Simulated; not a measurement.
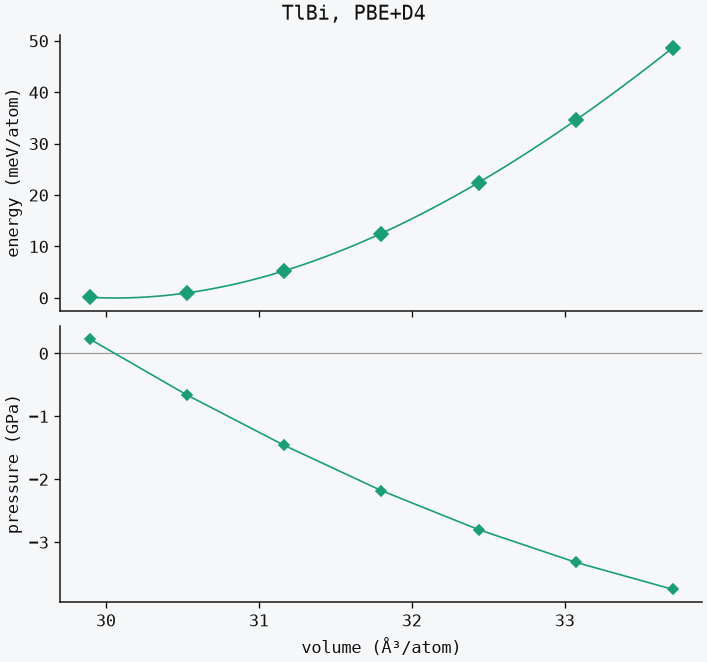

Plotted: energy and pressure against volume for TlBi, space group Pm-3m (No. 221).

Structure:
```yaml
crystal:
  lattice:
    - [3.99171, 0.00000, 0.00000]
    - [0.00000, 3.99171, 0.00000]
    - [0.00000, 0.00000, 3.99171]
  atoms:
    - { symbol: Bi, position: [0.50000, 0.50000, 0.50000] }
    - { symbol: Tl, position: [0.00000, 0.00000, 0.00000] }
```

Computed with an electronic-structure code: all-electron LAPW DFT, no spin polarisation; energies at scaled volumes of the given cell, shape and fractions fixed, counted from the fit's minimum, third-order Birch-Murnaghan fit. Level: PBE with D4.

| setting | value |
| --- | --- |
| k mesh | 7×7×7 |
| occupations | Methfessel–Paxton |
| smearing width | 0.1 eV |
| potentials | all electron LAPW, scalar relativistic |
| program settings | basis error eV/atom 0.001 |

Question: How stiff is the solid, and where is its volume at rest?

Answer: A third-order Birch–Murnaghan fit gives V0 = 30.06 Å³/atom, B0 = 45.3 GPa and B′ = 5.5.

Question: What does the pressure do across the range?

Answer: It falls from 0.23 GPa at volume 29.89 Å³/atom to −3.75 GPa at 33.71 Å³/atom, and changes sign near 30.06 Å³/atom.

Note: spin-orbit coupling left out, heavy elements.

The PBE+D4 equation of state behind this (2 atoms in its input) needed 1.8 min on one thread of Arm Neoverse N1. The host was shared, so the time is rough. The program was a development build.
